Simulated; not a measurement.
# Si16C15 (charge +1): geometry relaxation (part 1 of 3)

System: Si16C15 (defect cell, 31 atoms in the cell, total charge +1).
Method: DFT PBE, scalar-relativistic, plane waves, PAW, spin-polarised.

The structure derives from a Materials Project entry. It belongs to a series of runs on one base structure; here: C vacancy (site b), charge +1, atoms relaxed at the host's cell, started again with a moment of 3 μB.

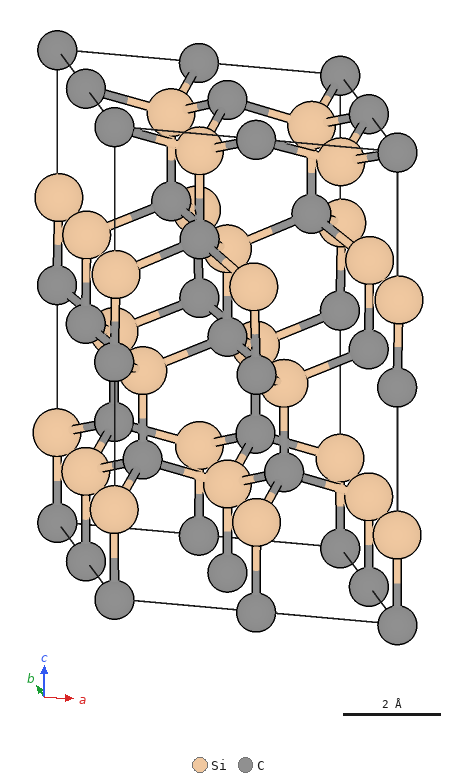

**Figure 1.** The structure as given in the input (ball-and-stick view of the cell of the calculation, seen slightly off an axis). An atom can appear more than once, as a periodic image. Near neighbours in the periodic cell (some may lie outside the picture): Si has 3 C at 1.87 to 1.89 Å; Si has 4 C at 1.88 to 1.94 Å; C has 4 Si at 1.87 to 1.94 Å.

## The input
```yaml
crystal:
  lattice:
    - [-3.0941201802, 5.3591733569, 0.0]
    - [-3.0941201803, -5.3591733569, 0.0]
    - [0.0, 0.0, 10.1293392031]
  atoms:
    - { symbol: Si, position: [0.8333333333, 0.1666666667, 0.9424126113], spin: 0.75 }
    - { symbol: Si, position: [0.334484161, 0.168968322, 0.9383717665] }
    - { symbol: Si, position: [0.831031678, 0.665515839, 0.9383717665] }
    - { symbol: Si, position: [0.334484161, 0.665515839, 0.9383717665] }
    - { symbol: Si, position: [0.1674365127, 0.3337182563, 0.4375472056] }
    - { symbol: Si, position: [0.6662817437, 0.3337182563, 0.4375472056] }
    - { symbol: Si, position: [0.1666666667, 0.8333333333, 0.4390229938] }
    - { symbol: Si, position: [0.6662817437, 0.8325634873, 0.4375472056] }
    - { symbol: Si, position: [0.0044038348, 0.5088076695, 0.6872145575], spin: 0.75 }
    - { symbol: Si, position: [0.5, 0.5, 0.6862032905] }
    - { symbol: Si, position: [1.0044038348, 0.9955961652, 0.6872145575], spin: 0.75 }
    - { symbol: Si, position: [0.4911923305, 0.9955961652, 0.6872145575], spin: 0.75 }
    - { symbol: Si, position: [-0.0010223314, 0.4979553372, 0.1885986778] }
    - { symbol: Si, position: [0.5, 0.5, 0.1885857588] }
    - { symbol: Si, position: [0.9989776686, 1.0010223314, 0.1885986778] }
    - { symbol: Si, position: [0.5020446628, 1.0010223314, 0.1885986778] }
    - { symbol: C, position: [0.3349166147, 0.1698332295, 0.7510603227] }
    - { symbol: C, position: [0.8301667705, 0.6650833853, 0.7510603227] }
    - { symbol: C, position: [0.3349166147, 0.6650833853, 0.7510603227] }
    - { symbol: C, position: [0.16656996, 0.33328498, 0.2495612945] }
    - { symbol: C, position: [0.66671502, 0.33328498, 0.2495612945] }
    - { symbol: C, position: [0.1666666667, 0.8333333333, 0.2477317506] }
    - { symbol: C, position: [0.66671502, 0.83343004, 0.2495612945] }
    - { symbol: C, position: [-0.0010730701, 0.0010730701, 0.5007754768] }
    - { symbol: C, position: [0.5021461402, 0.0010730701, 0.5007754768] }
    - { symbol: C, position: [-0.0010730701, 0.4978538598, 0.5007754768] }
    - { symbol: C, position: [0.5, 0.5, 0.5000379924] }
    - { symbol: C, position: [-0.0001674044, 0.0001674044, -0.0020733677] }
    - { symbol: C, position: [0.5003348089, 0.0001674044, -0.0020733677] }
    - { symbol: C, position: [-0.0001674044, 0.4996651911, -0.0020733677] }
    - { symbol: C, position: [0.5, 0.5, 0.001022355] }
  host:
    lattice:
      - [3.0941201802, 0.0, 0.0]
      - [-1.5470600901, 2.6795866785, 0.0]
      - [0.0, 0.0, 10.1293392031]
    atoms:
      - { symbol: Si, position: [0.6666666667, 0.3333333333, 0.9378441878] }
      - { symbol: Si, position: [0.3333333333, 0.6666666667, 0.4378441878] }
      - { symbol: Si, position: [0.0, 0.0, 0.6878995565] }
      - { symbol: Si, position: [0.0, 0.0, 0.1878995565] }
      - { symbol: C, position: [0.6666666667, 0.3333333333, 0.7498074459] }
      - { symbol: C, position: [0.3333333333, 0.6666666667, 0.2498074459] }
      - { symbol: C, position: [0.0, 0.0, 0.5004478098] }
      - { symbol: C, position: [0.0, 0.0, 0.0004478098] }
total_charge: 1
basis:
  ecutwfc: 420
  xc_grid: 2
kpoints:
  mp_grid: { grid: [2, 2, 2], shift: [0.0, 0.0, 0.0] }
hamiltonian:
  xc: pbe
scf:
  occupations: { method: gaussian, width: 0.01 }
output:
  forces: true
  stress: false
  eigenvalues: true
  populations: true
  charged_corrections:
    defect_position: [0.83333333, 0.16666667, 0.74980745]
    epsilon: [[10.3446, 0.0, 0.0], [0.0, 10.3446, 0.0], [0.0, 0.0, 11.0257]]
  write_density: true
  write_potential: true
  elf: true
  volumetric_format: npy
magnetization:
  spin_polarized: true
relax:
  adjacent_minimum: "off"
  f_tol: 0.025
  max_steps: 45
```

Run on 4 threads of AMD EPYC (Zen 3), 24 GiB of memory available, shared host.

Command:
```bash
dft run input.yaml --threads 4 --pin off --max-ram 10240MiB --backend cpu --events-out ev --progress --plain --runs-dir out
```

## Log
```
Engine: dft, x86_64-unknown-linux-gnu
Pseudopotentials: kind: paw
Pseudopotential: Si, paw, valence charge 4, recommended cutoff 420 eV (normal), Si.paw
Pseudopotential: C, paw, valence charge 4, recommended cutoff 420 eV (normal), C.paw
Functional definition: PBE
  parameter kappa = 0.804
  parameter beta = 0.06672455060314922
  exchange = pbe_x(kappa = kappa, mu = beta*pi^2/3)
  correlation = pbe_c(beta = beta)
Crystal: 31 atoms, lattice volume = 335.928 Å³
Basis set: ecut = 420 eV, 6603 PW (Γ), exchange–correlation on 90×90×144 points (8 copies of the dense FFT grid, shifted against one another)
Bands: 94, of which v1, the nominal top of the filled ones, is band 62 counted from 1 (61 counted from 0)
Symmetry: 6 space group operations
Space group: P3m1 (ITA 156), of the structure as read, at distance tolerance 7.0e-5 Å
Magnetic group: BNS 156.49 (UNI 1279), of the structure as read, at distance tolerance 7.0e-5 Å
k-points: 4 of 8
Non-local potential: Si, projectors of the file, l = 0: 2, l = 1: 2, l = 2: 2
Non-local potential: C, projectors of the file, l = 0: 2, l = 1: 2, l = 2: 1
PAW form: soft (Blöchl's): semilocal exchange-correlation on the pseudo side does not see the compensation charge
PAW one-centre angular grid: Si, 110 points (default); XC on 64 Gauss nodes
PAW one-centre angular grid: C, 110 points (default); XC on 64 Gauss nodes
Initial density: superposition of atomic densities (chi_scale 0.1, normalization cell)
Starting moments: Σ|m| = 3 μB on 4 of 31 sites
Initial wavefunctions: pseudopotential atomic-orbital guess
Functional: x = pbe(κ = 0.804, μ = 0.2195149727645171), c = pbe(β = 0.06672455060314922)
SCF iter   1: F=—  HF=-13979.004835 eV  |F-HF|=—  |Δ(HF+E_count)|=         —  Δρ=7.61e-2 (↑7.57e-2 ↓7.61e-2)  dr2=9.99e1  dr2_m=1.25e-1  M=1.000 μB ∫|m|=1.178 μB  β_m=0.30  ethr=3.10e-3  ⟨swp⟩=6.0  Hψ=3391  notcnv=0  defer=77
preconditioner: auto → Resta (q_TF=auto, 2.308 Å⁻¹)  ε∞=4.2  [insulator: Δε(μ)=0.174 eV  Ē_g=12.594 eV  σ=0.010 eV  W_gap=1.00  n_scr=66 (ndim 8)  ℏωp=22.5 eV  f_vac=0.000  D(μ)=0.00/eV (n_scr^D=0)  ε∞_Penn≈4.2]
spin=Collinear: Resta preconditioning applied to the charge; magnetization (m = ρ↑ − ρ↓) channel mixes plain (no charge-response kernel on spin).
SCF iter   2: F=—  HF=-13957.607626 eV  |F-HF|=—  |Δ(HF+E_count)|=    2.14e1  Δρ=4.13e-2 (↑4.13e-2 ↓4.13e-2)  dr2=2.90e1  dr2_m=8.16e-2  M=0.617 μB ∫|m|=0.841 μB  β_m=0.30  ethr=3.10e-3  ⟨swp⟩=3.0  Hψ=1472  notcnv=0  defer=204
preconditioner: auto → Kerker (q_TF=auto, 2.308 Å⁻¹)  [metal: Δε(μ)=0.001 eV  Ē_g=12.111 eV  σ=0.010 eV  W_gap=0.04  n_scr=66 (ndim 8)  ℏωp=22.5 eV  f_vac=0.000  D(μ)=28.18/eV (n_scr^D=324)]
spin=Collinear: Kerker preconditioning applied to the charge; magnetization (m = ρ↑ − ρ↓) channel mixes plain (no charge-response kernel on spin).
SCF iter   3: F=—  HF=-13949.644724 eV  |F-HF|=—  |Δ(HF+E_count)|=    7.96e0  Δρ=1.58e-2 (↑1.51e-2 ↓1.58e-2)  dr2=1.86e0  dr2_m=4.64e-2  M=0.500 μB ∫|m|=0.733 μB  β_m=0.30  ethr=3.10e-3  ⟨swp⟩=3.8  Hψ=1455  notcnv=0  defer=198
SCF iter   4: F=—  HF=-13949.431065 eV  |F-HF|=—  |Δ(HF+E_count)|=   2.14e-1  Δρ=4.83e-3 (↑4.07e-3 ↓4.83e-3)  dr2=1.74e-1  dr2_m=2.37e-2  M=0.500 μB ∫|m|=0.665 μB  β_m=0.30  ethr=1.51e-3  ⟨swp⟩=2.0  Hψ=857  notcnv=0  defer=198
SCF iter   5: F=—  HF=-13949.471206 eV  |F-HF|=—  |Δ(HF+E_count)|=   4.01e-2  Δρ=2.77e-3 (↑2.50e-3 ↓2.77e-3)  dr2=4.83e-2  dr2_m=1.28e-2  M=0.500 μB ∫|m|=0.624 μB  β_m=0.30  ethr=1.42e-4  ⟨swp⟩=3.2  Hψ=1116  notcnv=0  defer=198
SCF iter   6: F=—  HF=-13949.489134 eV  |F-HF|=—  |Δ(HF+E_count)|=   1.79e-2  Δρ=1.63e-3 (↑1.49e-3 ↓1.63e-3)  dr2=8.05e-3  dr2_m=6.99e-3  M=0.500 μB ∫|m|=0.597 μB  β_m=0.30  ethr=3.93e-5  ⟨swp⟩=3.2  Hψ=1134  notcnv=0  defer=198
SCF iter   7: F=—  HF=-13949.493662 eV  |F-HF|=—  |Δ(HF+E_count)|=   4.53e-3  Δρ=1.19e-3 (↑1.15e-3 ↓1.19e-3)  dr2=4.58e-3  dr2_m=3.87e-3  M=0.500 μB ∫|m|=0.581 μB  β_m=0.30  ethr=6.55e-6  ⟨swp⟩=2.0  Hψ=772  notcnv=0  defer=198
Mixer restart at iter 7: flushing history
spin-set hold released at iteration 7 (site moments contracting): the magnetisation degrees of freedom join the quasi-Newton model from the next iteration; the mixer history was flushed
SCF iter   8: F=—  HF=-13949.496592 eV  |F-HF|=—  |Δ(HF+E_count)|=   2.93e-3  Δρ=8.93e-4 (↑8.58e-4 ↓8.93e-4)  dr2=3.53e-3  dr2_m=2.19e-3  M=0.500 μB ∫|m|=0.571 μB  β_m=0.65  ethr=3.72e-6  ⟨swp⟩=1.8  Hψ=586  notcnv=0  defer=198
SCF iter   9: F=—  HF=-13949.500842 eV  |F-HF|=—  |Δ(HF+E_count)|=   4.25e-3  Δρ=1.41e-4 (↑1.41e-4 ↓1.29e-4)  dr2=1.11e-3  dr2_m=3.96e-5  M=0.500 μB ∫|m|=0.552 μB  β_m=0.82  ethr=2.87e-6  ⟨swp⟩=3.2  Hψ=1174  notcnv=0  defer=198
SCF iter  10: F=—  HF=-13949.500721 eV  |F-HF|=—  |Δ(HF+E_count)|=   1.21e-4  Δρ=6.45e-5 (↑6.45e-5 ↓5.10e-5)  dr2=2.39e-4  dr2_m=6.00e-6  M=0.500 μB ∫|m|=0.554 μB  β_m=0.91  ethr=9.00e-7  ⟨swp⟩=2.1  Hψ=917  notcnv=0  defer=198
SCF iter  11: F=—  HF=-13949.500687 eV  |F-HF|=—  |Δ(HF+E_count)|=   3.40e-5  Δρ=3.80e-5 (↑3.08e-5 ↓3.80e-5)  dr2=2.54e-5  dr2_m=3.05e-6  M=0.500 μB ∫|m|=0.555 μB  β_m=0.96  ethr=1.94e-7  ⟨swp⟩=2.0  Hψ=779  notcnv=0  defer=198
SCF iter  12: F=—  HF=-13949.500688 eV  |F-HF|=—  |Δ(HF+E_count)|=   1.13e-6  Δρ=9.33e-6 (↑9.33e-6 ↓6.19e-6)  dr2=9.93e-7  dr2_m=7.24e-8  M=0.500 μB ∫|m|=0.554 μB  β_m=0.93  ethr=1.27e-8  ⟨swp⟩=20.4  Hψ=7453  notcnv=0
SCF iter  13: F=-13949.500688 eV  HF=-13949.500688 eV  |F-HF|=3.28e-8  |Δ(HF+E_count)|=   3.17e-8  Δρ=2.04e-6 (↑1.90e-6 ↓2.04e-6)  dr2=7.84e-8  dr2_m=7.08e-9  M=0.500 μB ∫|m|=0.554 μB  ethr=8.08e-10  ⟨swp⟩=8.2  Hψ=4012  notcnv=0
SCF 1 converged in 13 iterations: F = -13949.500688 eV  dr2 = 7.84e-8
  greatest PAW one-centre occupation: 0.649 electrons in one spin orbital (limit 2), on the C atom at site 17 (counted from 0), in its partial waves of l = 0
relax step   1: F+E_penalty+E_count = -13949.50068820 eV  Δ(F+E_penalty+E_count) = +0.000e0 eV  max|allowed force component| = 6.586e-2 eV/Å  Δτ_max = 0.0000 Å  (13 SCF iters, dr2 threshold 1.56e-5 eV, accepted)
Initial density: handed on by an earlier stage of this run
Starting moments: Σ|m| = 3 μB on 4 of 31 sites; this step starts from the density that it was given
Initial wavefunctions: those handed on with the density
iter 1 solved again at ethr=1.14e-7 eV; its pass at ethr=3.10e-3 eV (dr2=1.41e-4 eV) is discarded
SCF iter   1: F=—  HF=-13949.500876 eV  |F-HF|=—  |Δ(HF+E_count)|=         —  Δρ=9.76e-5 (↑9.76e-5 ↓9.48e-5)  dr2=1.43e-4  dr2_m=1.35e-6  M=0.500 μB ∫|m|=0.554 μB  β_m=0.30  ethr=1.14e-7  ⟨swp⟩=2.0  Hψ=2050  notcnv=0  defer=198
preconditioner: auto → Resta (q_TF=auto, 2.308 Å⁻¹)  ε∞=4.8  [insulator: Δε(μ)=0.207 eV  Ē_g=11.592 eV  σ=0.010 eV  W_gap=0.67  n_scr=66 (ndim 8)  ℏωp=22.5 eV  f_vac=0.000  D(μ)=19.28/eV (n_scr^D=196)  ε∞_Penn≈4.8]
spin=Collinear: Resta preconditioning applied to the charge; magnetization (m = ρ↑ − ρ↓) channel mixes plain (no charge-response kernel on spin).
SCF iter   2: F=—  HF=-13949.500847 eV  |F-HF|=—  |Δ(HF+E_count)|=   2.93e-5  Δρ=6.58e-5 (↑6.58e-5 ↓6.29e-5)  dr2=5.66e-5  dr2_m=7.46e-7  M=0.500 μB ∫|m|=0.554 μB  β_m=0.56  ethr=1.14e-7  ⟨swp⟩=1.1  Hψ=555  notcnv=0  defer=198
SCF iter   3: F=—  HF=-13949.500967 eV  |F-HF|=—  |Δ(HF+E_count)|=   1.20e-4  Δρ=1.59e-5 (↑1.59e-5 ↓1.50e-5)  dr2=3.04e-6  dr2_m=5.99e-8  M=0.500 μB ∫|m|=0.554 μB  β_m=0.66  ethr=4.60e-8  ⟨swp⟩=2.0  Hψ=897  notcnv=0  defer=198
SCF iter   4: F=—  HF=-13949.500967 eV  |F-HF|=—  |Δ(HF+E_count)|=   2.49e-7  Δρ=3.73e-6 (↑3.73e-6 ↓3.57e-6)  dr2=1.81e-7  dr2_m=3.56e-9  M=0.500 μB ∫|m|=0.554 μB  β_m=0.72  ethr=2.47e-9  ⟨swp⟩=2.0  Hψ=979  notcnv=0  defer=198
iter 5 did not close the SCF: its close was put off for a magnetic moment that had not settled (scf_convergence_deferred on its scf_iter line)
SCF iter   5: F=-13949.500967 eV  HF=-13949.500967 eV  |F-HF|=3.85e-9  |Δ(HF+E_count)|=   1.60e-8  Δρ=1.09e-6 (↑1.09e-6 ↓9.99e-7)  dr2=1.14e-8  dr2_m=4.72e-10  M=0.500 μB ∫|m|=0.554 μB  β_m=0.85  ethr=8.13e-11  ⟨swp⟩=12.6  Hψ=4801  notcnv=0
SCF iter   6: F=-13949.500967 eV  HF=-13949.500967 eV  |F-HF|=7.09e-11  |Δ(HF+E_count)|=   6.01e-9  Δρ=3.00e-7 (↑2.75e-7 ↓3.00e-7)  dr2=1.13e-9  dr2_m=3.12e-11  M=0.500 μB ∫|m|=0.554 μB  ethr=9.23e-12  ⟨swp⟩=5.0  Hψ=3472  notcnv=0
SCF 2 converged in 6 iterations: F = -13949.500967 eV  dr2 = 1.13e-9
relax step   2: F+E_penalty+E_count = -13949.50096683 eV  Δ(F+E_penalty+E_count) = -2.786e-4 eV  max|allowed force component| = 4.083e-2 eV/Å  Δτ_max = 0.0034 Å  (6 SCF iters, accepted)
SCF iter   1: F=—  HF=-13949.500926 eV  |F-HF|=—  |Δ(HF+E_count)|=         —  Δρ=6.25e-5 (↑6.03e-5 ↓6.25e-5)  dr2=9.71e-5  dr2_m=2.29e-7  M=0.500 μB ∫|m|=0.554 μB  β_m=0.30  ethr=2.76e-7  ⟨swp⟩=2.1  Hψ=1479  notcnv=0  defer=197
preconditioner: auto → Resta (q_TF=auto, 2.308 Å⁻¹)  ε∞=4.8  [insulator: Δε(μ)=0.205 eV  Ē_g=11.592 eV  σ=0.010 eV  W_gap=0.67  n_scr=66 (ndim 8)  ℏωp=22.5 eV  f_vac=0.000  D(μ)=19.28/eV (n_scr^D=196)  ε∞_Penn≈4.8]
spin=Collinear: Resta preconditioning applied to the charge; magnetization (m = ρ↑ − ρ↓) channel mixes plain (no charge-response kernel on spin).
SCF iter   2: F=—  HF=-13949.501058 eV  |F-HF|=—  |Δ(HF+E_count)|=   1.31e-4  Δρ=4.03e-5 (↑3.90e-5 ↓4.03e-5)  dr2=3.31e-5  dr2_m=1.27e-7  M=0.500 μB ∫|m|=0.554 μB  β_m=0.52  ethr=7.89e-8  ⟨swp⟩=1.0  Hψ=872  notcnv=0  defer=198
SCF iter   3: F=—  HF=-13949.501050 eV  |F-HF|=—  |Δ(HF+E_count)|=   7.80e-6  Δρ=8.47e-6 (↑8.22e-6 ↓8.47e-6)  dr2=7.54e-7  dr2_m=1.29e-8  M=0.500 μB ∫|m|=0.554 μB  β_m=0.67  ethr=2.69e-8  ⟨swp⟩=2.0  Hψ=927  notcnv=0  defer=198
iter 4 did not close the SCF: its close was put off for a magnetic moment that had not settled (scf_convergence_deferred on its scf_iter line)
SCF iter   4: F=-13949.501050 eV  HF=-13949.501050 eV  |F-HF|=1.80e-8  |Δ(HF+E_count)|=   3.54e-8  Δρ=2.07e-6 (↑2.07e-6 ↓1.97e-6)  dr2=6.39e-8  dr2_m=1.06e-9  M=0.500 μB ∫|m|=0.554 μB  β_m=0.73  ethr=8.13e-11  ⟨swp⟩=12.9  Hψ=5045  notcnv=0
SCF iter   5: F=-13949.501050 eV  HF=-13949.501050 eV  |F-HF|=3.33e-10  |Δ(HF+E_count)|=   3.99e-9  Δρ=5.82e-7 (↑5.55e-7 ↓5.82e-7)  dr2=4.12e-9  dr2_m=1.11e-10  M=0.500 μB ∫|m|=0.554 μB  ethr=5.20e-11  ⟨swp⟩=6.0  Hψ=3740  notcnv=0
SCF 3 converged in 5 iterations: F = -13949.501050 eV  dr2 = 4.12e-9
  greatest PAW one-centre occupation: 0.649 electrons in one spin orbital (limit 2), on the C atom at site 18 (counted from 0), in its partial waves of l = 0
relax step   3: F+E_penalty+E_count = -13949.50104978 eV  Δ(F+E_penalty+E_count) = -8.295e-5 eV  max|allowed force component| = 7.055e-3 eV/Å  Δτ_max = 0.0015 Å  (5 SCF iters, accepted)
```

The PBE relaxation behind this (31 atoms in its input) took 15 s on 4 threads of AMD EPYC 7B13 (Zen 3). The machine was shared, and the program was a development build.
